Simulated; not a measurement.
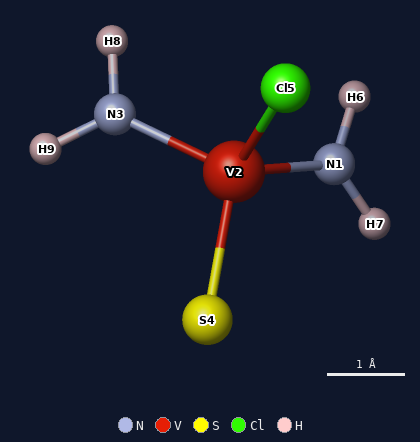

Fig. 1: The starting structure (ball-and-stick view, seen at a tilt; atoms are numbered from 1 in the order of the input). Sticks mark near contacts.

# VN₂H₄SCl: molecular dynamics (part 1 of 2)

VN₂H₄SCl, computed with RKS revPBE/6-31G*.

The geometry comes from this level: PBE0-D4/def2-TZVP. Figures and captions count atoms from 1; the log counts them from 0 in places.

### The input
```yaml
crystal:
  periodic: [false, false, false]
  atoms:
    - {symbol: N, position_ang: [-1.185902, 0.855176, -0.530361]}
    - {symbol: V, position_ang: [0.407848, 0.007914, -0.404447]}
    - {symbol: N, position_ang: [0.547290, -0.948072, 1.125311]}
    - {symbol: S, position_ang: [0.565182, -1.250567, -1.939851]}
    - {symbol: Cl, position_ang: [1.980400, 1.511388, -0.412834]}
    - {symbol: H, position_ang: [-1.525620, 1.465344, 0.201956]}
    - {symbol: H, position_ang: [-1.846947, 0.772885, -1.287234]}
    - {symbol: H, position_ang: [0.394671, -0.527550, 2.033004]}
    - {symbol: H, position_ang: [0.751478, -1.932817, 1.197255]}
basis:
  gaussian: {orbitals: "6-31G*"}
hamiltonian: {xc: {name: revPBE}}
md: {timestep: 0.5 fs, n_steps: 30, ensemble: nvt_langevin, temperature: 700, initial_velocities: maxwell_boltzmann, friction: 0.01, seed: 559}
```

Command:
```bash
dft run in.yaml --threads 4 --pin off --events-out ev --progress --plain --max-ram 10444MiB
```

### Log
```
Functional definition: revPBE
  name "revPBE"
  cite "Zhang & Yang, Phys. Rev. Lett. 80, 890 (1998) doi:10.1103/PhysRevLett.80.890"
  cite "Perdew, Burke & Ernzerhof, Phys. Rev. Lett. 77, 3865 (1996) doi:10.1103/PhysRevLett.77.3865"
  parameter kappa = 1.245
  parameter beta = 0.06672455060314922
  exchange = pbe_x(kappa = kappa, mu = beta*pi^2/3)
  correlation = pbe_c(beta = beta)
1407 factors; their error is unknown
mean field evaluation 1: about -52068.7454 eV, gradient 8.9e1 eV
mean field evaluation 2: about -51819.2206 eV, gradient 3.6e2 eV
mean field evaluation 4: about -51956.5784 eV, gradient 2.8e2 eV
mean field evaluation 8: about -52084.7285 eV, gradient 6.0e-3 eV
mean field -52084.67623449 eV, -1914.0765473558 hartree, gradient 6.3e-6 eV, S^2 0.000000; 0 other end points of the search recorded, 0 dependent functions left out
the calculation of the forces begins
reference -52084.67632696 eV, -1914.0765507543 hartree; 37, 37 occupied and 75, 75 virtual orbitals, 1407 factors
md step     0: t =     0.00 fs  T =   622.2 K  F+E_penalty+E_count = -52084.67623449 eV  E_kin = 0.723856 eV  (55 SCF iters)
these checks for a lower state are left out or cut short: starts, cluster_reference, orbital_swaps, neighbouring_geometries, increment
1407 factors; their error is unknown
mean field evaluation 16: about -52084.6669 eV, gradient 2.0e-1 eV
mean field -52084.66696031 eV, -1914.0762065361 hartree, gradient 7.2e-6 eV, S^2 0.000000; 0 other end points of the search recorded, 0 dependent functions left out
the calculation of the forces begins
reference -52084.66705271 eV, -1914.0762099319 hartree; 37, 37 occupied and 75, 75 virtual orbitals, 1407 factors
md step     1: t =     0.50 fs  T =   563.8 K  F+E_penalty+E_count = -52084.66696031 eV  E_kin = 0.655943 eV  (36 SCF iters)
[... from here on the SCF iterations and repeated set-up lines of each step are left out, up to the last step ...]
md step     2: t =     1.00 fs  T =   591.6 K  F+E_penalty+E_count = -52084.65370504 eV  E_kin = 0.688282 eV  (35 SCF iters)
md step     3: t =     1.50 fs  T =   576.8 K  F+E_penalty+E_count = -52084.63702379 eV  E_kin = 0.671060 eV  (36 SCF iters)
md step     4: t =     2.00 fs  T =   563.7 K  F+E_penalty+E_count = -52084.61821959 eV  E_kin = 0.655730 eV  (36 SCF iters)
md step     5: t =     2.50 fs  T =   551.8 K  F+E_penalty+E_count = -52084.59807981 eV  E_kin = 0.641913 eV  (36 SCF iters)
md step     6: t =     3.00 fs  T =   549.4 K  F+E_penalty+E_count = -52084.57526685 eV  E_kin = 0.639081 eV  (36 SCF iters)
md step     7: t =     3.50 fs  T =   509.7 K  F+E_penalty+E_count = -52084.54938047 eV  E_kin = 0.592916 eV  (35 SCF iters)
md step     8: t =     4.00 fs  T =   518.0 K  F+E_penalty+E_count = -52084.52117975 eV  E_kin = 0.602635 eV  (36 SCF iters)
md step     9: t =     4.50 fs  T =   505.3 K  F+E_penalty+E_count = -52084.49561186 eV  E_kin = 0.587881 eV  (35 SCF iters)
md step    10: t =     5.00 fs  T =   459.5 K  F+E_penalty+E_count = -52084.47747914 eV  E_kin = 0.534571 eV  (35 SCF iters)
md step    11: t =     5.50 fs  T =   464.7 K  F+E_penalty+E_count = -52084.46797579 eV  E_kin = 0.540635 eV  (36 SCF iters)
md step    12: t =     6.00 fs  T =   475.9 K  F+E_penalty+E_count = -52084.46102853 eV  E_kin = 0.553633 eV  (35 SCF iters)
md step    13: t =     6.50 fs  T =   448.2 K  F+E_penalty+E_count = -52084.45328586 eV  E_kin = 0.521416 eV  (35 SCF iters)
md step    14: t =     7.00 fs  T =   423.4 K  F+E_penalty+E_count = -52084.44966712 eV  E_kin = 0.492554 eV  (35 SCF iters)
md step    15: t =     7.50 fs  T =   432.8 K  F+E_penalty+E_count = -52084.44984044 eV  E_kin = 0.503476 eV  (35 SCF iters)
md step    16: t =     8.00 fs  T =   432.5 K  F+E_penalty+E_count = -52084.45053788 eV  E_kin = 0.503178 eV  (35 SCF iters)
md step    17: t =     8.50 fs  T =   442.9 K  F+E_penalty+E_count = -52084.45008565 eV  E_kin = 0.515250 eV  (35 SCF iters)
md step    18: t =     9.00 fs  T =   428.0 K  F+E_penalty+E_count = -52084.44340730 eV  E_kin = 0.497954 eV  (35 SCF iters)
md step    19: t =     9.50 fs  T =   427.0 K  F+E_penalty+E_count = -52084.43063609 eV  E_kin = 0.496764 eV  (35 SCF iters)
md step    20: t =    10.00 fs  T =   432.7 K  F+E_penalty+E_count = -52084.41354063 eV  E_kin = 0.503348 eV  (34 SCF iters)
md step    21: t =    10.50 fs  T =   416.1 K  F+E_penalty+E_count = -52084.39274336 eV  E_kin = 0.484114 eV  (35 SCF iters)
md step    22: t =    11.00 fs  T =   431.6 K  F+E_penalty+E_count = -52084.37293941 eV  E_kin = 0.502139 eV  (35 SCF iters)
md step    23: t =    11.50 fs  T =   411.7 K  F+E_penalty+E_count = -52084.35593084 eV  E_kin = 0.478916 eV  (35 SCF iters)
md step    24: t =    12.00 fs  T =   400.4 K  F+E_penalty+E_count = -52084.33997603 eV  E_kin = 0.465757 eV  (35 SCF iters)
md step    25: t =    12.50 fs  T =   413.3 K  F+E_penalty+E_count = -52084.31973775 eV  E_kin = 0.480841 eV  (35 SCF iters)
md step    26: t =    13.00 fs  T =   413.6 K  F+E_penalty+E_count = -52084.29066754 eV  E_kin = 0.481144 eV  (35 SCF iters)
md step    27: t =    13.50 fs  T =   397.1 K  F+E_penalty+E_count = -52084.25678867 eV  E_kin = 0.461915 eV  (37 SCF iters)
md step    28: t =    14.00 fs  T =   349.3 K  F+E_penalty+E_count = -52084.22524151 eV  E_kin = 0.406411 eV  (37 SCF iters)
md step    29: t =    14.50 fs  T =   347.5 K  F+E_penalty+E_count = -52084.19666664 eV  E_kin = 0.404216 eV  (37 SCF iters)
these checks for a lower state are left out or cut short: starts, cluster_reference, orbital_swaps, neighbouring_geometries, increment
1407 factors; their error is unknown
mean field -52084.17301158 eV, -1914.0580542552 hartree, gradient 1.1e-5 eV, S^2 0.000000; 0 other end points of the search recorded, 0 dependent functions left out
the calculation of the forces begins
reference -52084.17310191 eV, -1914.0580575748 hartree; 37, 37 occupied and 75, 75 virtual orbitals, 1407 factors
1407 factors; their error is unknown
mean field evaluation 224: about -52084.2283 eV, gradient 2.1e-1 eV
mean field -52084.17301158 eV, -1914.0580542552 hartree, gradient 1.5e-5 eV, S^2 0.000000; 1 other end points of the search recorded, 0 dependent functions left out
the calculation of the forces begins
reference -52084.17310191 eV, -1914.0580575748 hartree; 37, 37 occupied and 75, 75 virtual orbitals, 1407 factors
md step    30: t =    15.00 fs  T =   323.0 K  F+E_penalty+E_count = -52084.17301158 eV  E_kin = 0.375737 eV  (23 SCF iters)
```

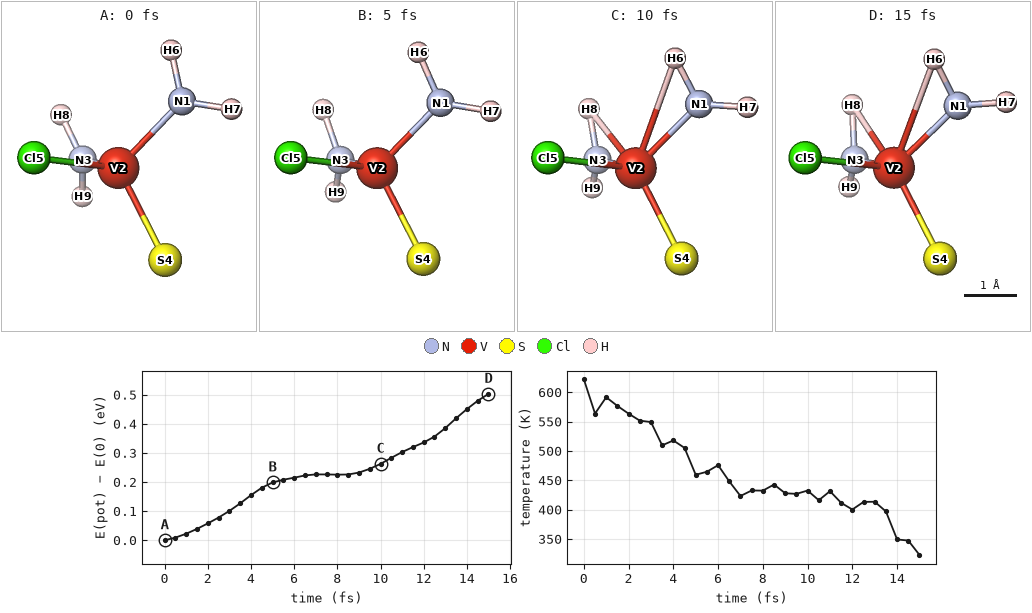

Fig. 2: Frames of the molecular dynamics (ball-and-stick, seen at a tilt) above the curves, on which the letters mark them. The trajectory kept here has 31 frames over 15 fs. The temperature starts at 622 K, ranges from 323 to 622 K and averages 406 K over the second half. The potential energy ends 0.503 eV above its first value. After an unweighted best fit of the last frame on the first, the root-mean-square displacement is 0.22 Å.

```
Total energy: -52084.17310191 eV, -1914.0580575748 hartree
Atom 0 at    -1.174459     0.791729    -0.554356 Å, force    -2.144080     2.598361     0.166286 eV/Å
Atom 1 at     0.365541    -0.062080    -0.371924 Å, force     2.519814     0.922519    -0.732122 eV/Å
Atom 2 at     0.603485    -1.030274     1.132073 Å, force    -0.923130     0.827877     1.119167 eV/Å
Atom 3 at     0.525415    -1.155724    -2.014244 Å, force     0.097570    -0.928551    -0.830575 eV/Å
Atom 4 at     2.039261     1.581318    -0.428743 Å, force    -0.828894    -0.736593     0.110669 eV/Å
Atom 5 at    -1.165247     1.697016    -0.011680 Å, force     0.088131    -0.828729     0.098578 eV/Å
Atom 6 at    -1.908544     0.993926    -1.265534 Å, force     0.605265    -0.797045     0.122077 eV/Å
Atom 7 at     0.102006    -0.415038     1.839631 Å, force     0.678742    -1.288957    -0.150033 eV/Å
Atom 8 at     0.773773    -1.994860     1.434160 Å, force    -0.093417     0.231119     0.095953 eV/Å
Dipole moment:    -0.830739    -0.116730     0.560512 e Å
```

### Trajectory as extended XYZ (Å, eV, eV/Å), 31 frames, from step=0 to step=30
```
9
Properties=species:S:1:pos:R:3:forces:R:3 step=0 time_fs=0.0 energy=-52084.67623 temperature=622.2
N    -1.1859    0.8552   -0.5304    0.0287   0.0006  -0.0021
V     0.4078    0.0079   -0.4044    0.0806   0.2912   0.2327
N     0.5473   -0.9481    1.1253    0.0104   0.0187  -0.0184
S     0.5652   -1.2506   -1.9399    0.0748  -0.7061  -0.8474
Cl    1.9804    1.5114   -0.4128    0.4616   0.4512   0.0083
H    -1.5256    1.4653    0.2020   -0.2554   0.3680   0.4020
H    -1.8469    0.7729   -1.2872   -0.4406  -0.0135  -0.4396
H     0.3947   -0.5275    2.0330   -0.0839   0.1918   0.5641
H     0.7515   -1.9328    1.1973    0.1238  -0.6019   0.1004
9
Properties=species:S:1:pos:R:3:forces:R:3 step=1 time_fs=0.5 energy=-52084.66696 temperature=563.8
N    -1.1854    0.8536   -0.5325    0.3195   0.0447   0.3740
V     0.4061    0.0044   -0.4034    0.1760   0.4200   0.2071
N     0.5484   -0.9498    1.1240    0.0987  -0.4084  -0.0225
S     0.5639   -1.2463   -1.9408    0.0788  -0.7637  -0.9093
Cl    1.9824    1.5139   -0.4128    0.3935   0.3878   0.0120
H    -1.5005    1.4724    0.2067   -0.2898   0.3178   0.2727
H    -1.8407    0.7719   -1.2839   -0.7212   0.0078  -0.6683
H     0.3853   -0.5288    2.0259   -0.1246   0.2961   0.7116
H     0.7573   -1.9392    1.2149    0.0690  -0.3021   0.0226
9
Properties=species:S:1:pos:R:3:forces:R:3 step=2 time_fs=1.0 energy=-52084.65370 temperature=591.6
N    -1.1845    0.8519   -0.5346    0.5152   0.1224   0.7143
V     0.4044    0.0010   -0.4023    0.2743   0.5377   0.1757
N     0.5495   -0.9514    1.1227    0.1850  -0.8461   0.0918
S     0.5627   -1.2423   -1.9420    0.0826  -0.8155  -0.9649
Cl    1.9844    1.5165   -0.4129    0.3275   0.3263   0.0159
H    -1.4759    1.4801    0.2117   -0.3111   0.2253   0.0935
H    -1.8350    0.7718   -1.2835   -0.9249   0.0422  -0.8119
H     0.3763   -0.5297    2.0212   -0.1496   0.3544   0.7567
H     0.7622   -1.9470    1.2329    0.0011   0.0533  -0.0710
9
Properties=species:S:1:pos:R:3:forces:R:3 step=3 time_fs=1.5 energy=-52084.63702 temperature=576.8
N    -1.1836    0.8502   -0.5364    0.6177   0.2350   1.0181
V     0.4026   -0.0024   -0.4015    0.3721   0.6486   0.1575
N     0.5506   -0.9534    1.1212    0.2425  -1.1836   0.3173
S     0.5613   -1.2384   -1.9433    0.0871  -0.8686  -1.0233
Cl    1.9865    1.5192   -0.4131    0.2631   0.2659   0.0192
H    -1.4513    1.4894    0.2175   -0.3238   0.0823  -0.1479
H    -1.8290    0.7718   -1.2865   -1.0461   0.0946  -0.8593
H     0.3673   -0.5284    2.0183   -0.1508   0.3516   0.6845
H     0.7672   -1.9544    1.2513   -0.0618   0.3742  -0.1661
9
Properties=species:S:1:pos:R:3:forces:R:3 step=4 time_fs=2.0 energy=-52084.61822 temperature=563.7
N    -1.1829    0.8485   -0.5379    0.6265   0.3563   1.2333
V     0.4007   -0.0057   -0.4010    0.4653   0.7522   0.1576
N     0.5517   -0.9557    1.1197    0.2671  -1.4073   0.6231
S     0.5598   -1.2345   -1.9447    0.0922  -0.9239  -1.0852
Cl    1.9884    1.5217   -0.4134    0.2017   0.2083   0.0220
H    -1.4278    1.5002    0.2223   -0.3365  -0.0786  -0.4011
H    -1.8246    0.7718   -1.2915   -1.0724   0.1565  -0.8082
H     0.3583   -0.5253    2.0170   -0.1282   0.2950   0.5158
H     0.7720   -1.9609    1.2696   -0.1156   0.6416  -0.2573
9
Properties=species:S:1:pos:R:3:forces:R:3 step=5 time_fs=2.5 energy=-52084.59808 temperature=551.8
N    -1.1823    0.8467   -0.5391    0.5175   0.4777   1.3131
V     0.3988   -0.0090   -0.4006    0.5491   0.8527   0.1649
N     0.5530   -0.9582    1.1183    0.2593  -1.5398   0.9965
S     0.5583   -1.2307   -1.9462    0.0978  -0.9802  -1.1479
Cl    1.9901    1.5243   -0.4137    0.1438   0.1540   0.0244
H    -1.4048    1.5126    0.2258   -0.3527  -0.2510  -0.6548
H    -1.8233    0.7718   -1.2987   -0.9726   0.2290  -0.6212
H     0.3489   -0.5203    2.0172   -0.0809   0.1860   0.2647
H     0.7753   -1.9671    1.2867   -0.1613   0.8717  -0.3397
9
Properties=species:S:1:pos:R:3:forces:R:3 step=6 time_fs=3.0 energy=-52084.57527 temperature=549.4
N    -1.1818    0.8446   -0.5405    0.3133   0.5941   1.2658
V     0.3969   -0.0122   -0.4001    0.6313   0.9423   0.1639
N     0.5542   -0.9606    1.1171    0.2104  -1.5507   1.4110
S     0.5568   -1.2271   -1.9478    0.1032  -1.0299  -1.2001
Cl    1.9917    1.5271   -0.4140    0.0882   0.1019   0.0269
H    -1.3820    1.5263    0.2272   -0.3777  -0.4224  -0.8923
H    -1.8247    0.7711   -1.3079   -0.7694   0.3077  -0.3229
H     0.3389   -0.5131    2.0188   -0.0102   0.0310  -0.0496
H     0.7762   -1.9716    1.3024   -0.1890   1.0259  -0.4027
9
Properties=species:S:1:pos:R:3:forces:R:3 step=7 time_fs=3.5 energy=-52084.54938 temperature=509.7
N    -1.1813    0.8426   -0.5420    0.0732   0.6884   1.1340
V     0.3951   -0.0152   -0.3994    0.7120   1.0172   0.1576
N     0.5555   -0.9634    1.1164    0.1215  -1.4266   1.8057
S     0.5554   -1.2236   -1.9497    0.1076  -1.0703  -1.2389
Cl    1.9933    1.5299   -0.4147    0.0340   0.0510   0.0302
H    -1.3602    1.5387    0.2273   -0.4135  -0.5689  -1.0893
H    -1.8279    0.7706   -1.3181   -0.5179   0.3833   0.0212
H     0.3286   -0.5051    2.0214    0.0739  -0.1430  -0.3800
H     0.7752   -1.9736    1.3165   -0.1908   1.0689  -0.4406
9
Properties=species:S:1:pos:R:3:forces:R:3 step=8 time_fs=4.0 energy=-52084.52118 temperature=518.0
N    -1.1809    0.8408   -0.5431   -0.1456   0.7455   0.9641
V     0.3932   -0.0181   -0.3986    0.7938   1.0790   0.1491
N     0.5569   -0.9666    1.1157    0.0077  -1.2117   2.1474
S     0.5541   -1.2201   -1.9518    0.1110  -1.1028  -1.2684
Cl    1.9953    1.5326   -0.4155   -0.0205   0.0006   0.0339
H    -1.3398    1.5487    0.2266   -0.4595  -0.6644  -1.2195
H    -1.8328    0.7712   -1.3265   -0.2758   0.4448   0.3381
H     0.3176   -0.4973    2.0236    0.1613  -0.3116  -0.6852
H     0.7734   -1.9735    1.3298   -0.1724   1.0206  -0.4595
9
Properties=species:S:1:pos:R:3:forces:R:3 step=9 time_fs=4.5 energy=-52084.49561 temperature=505.3
N    -1.1807    0.8388   -0.5441   -0.3212   0.7693   0.7901
V     0.3911   -0.0208   -0.3979    0.8869   1.1275   0.1457
N     0.5585   -0.9701    1.1154   -0.1217  -0.9335   2.3888
S     0.5527   -1.2165   -1.9540    0.1138  -1.1310  -1.2933
Cl    1.9975    1.5352   -0.4160   -0.0769  -0.0504   0.0372
H    -1.3205    1.5569    0.2228   -0.5096  -0.7016  -1.2709
H    -1.8380    0.7734   -1.3327   -0.0793   0.4854   0.5799
H     0.3052   -0.4902    2.0239    0.2405  -0.4487  -0.9193
H     0.7695   -1.9713    1.3425   -0.1325   0.8831  -0.4584
9
Properties=species:S:1:pos:R:3:forces:R:3 step=10 time_fs=5.0 energy=-52084.47748 temperature=459.5
N    -1.1804    0.8369   -0.5452   -0.4688   0.7676   0.6122
V     0.3892   -0.0235   -0.3971    0.9749   1.1749   0.1495
N     0.5601   -0.9735    1.1157   -0.2537  -0.6074   2.4957
S     0.5512   -1.2130   -1.9561    0.1170  -1.1580  -1.3163
Cl    1.9998    1.5379   -0.4165   -0.1322  -0.1009   0.0403
H    -1.3041    1.5640    0.2162   -0.5517  -0.6983  -1.2647
H    -1.8427    0.7765   -1.3379    0.0860   0.5076   0.7672
H     0.2926   -0.4852    2.0220    0.3006  -0.5354  -1.0550
H     0.7644   -1.9670    1.3529   -0.0721   0.6499  -0.4288
```

Run time: the run behind this (9 atoms in its input) took 44 s on 4 threads of Arm Neoverse V2. The host was shared, and the program was a development build.
